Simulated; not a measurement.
# H on the O site in LiLaO₂: how the atoms around it move

H on the O site in LiLaO₂, a crystal with space group P2₁/c: charge state −1, in a supercell of 64 atoms. The atoms were relaxed with PBEsol.

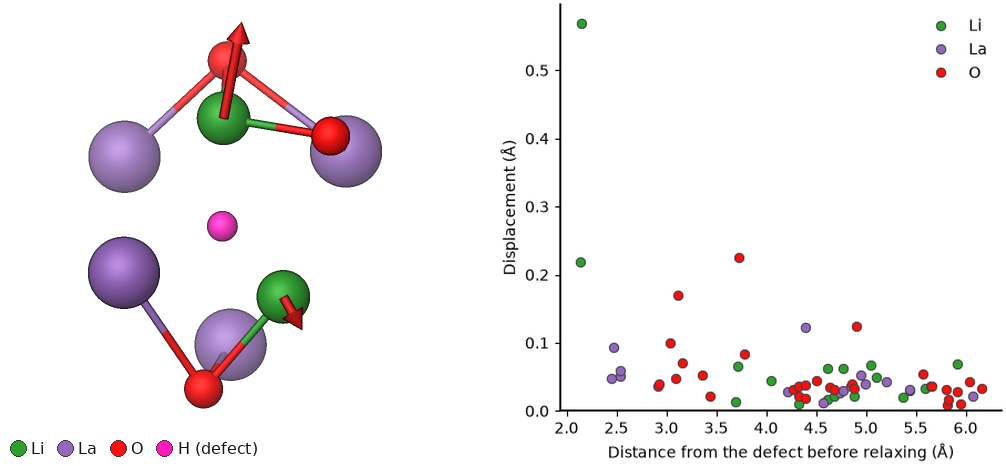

Left: the surroundings of the defect before relaxing, with arrows 3 times as long as the displacements. Right: how far each other atom moves.

The nearest neighbours of the H atom are two Li. Their distance from it grows from 2.14 to 2.48 Å on average. They don't all do so alike: afterwards they lie between 2.26 and 2.70 Å away. Four La from farther out come as near as that, 2.42–2.62 Å away. The largest displacement of another atom is 0.57 Å; beyond 4.8 Å, half the shortest distance between a defect and its periodic image, no atom moves by more than 0.13 Å.

Cost of the run (relaxation of atoms, PBEsol, Li16La16HO31, 64 atoms, charge -1, k-mesh 1×1×1, cutoff 420 eV): 94 s of wall time on 4 threads of Arm Neoverse V2, shared host.
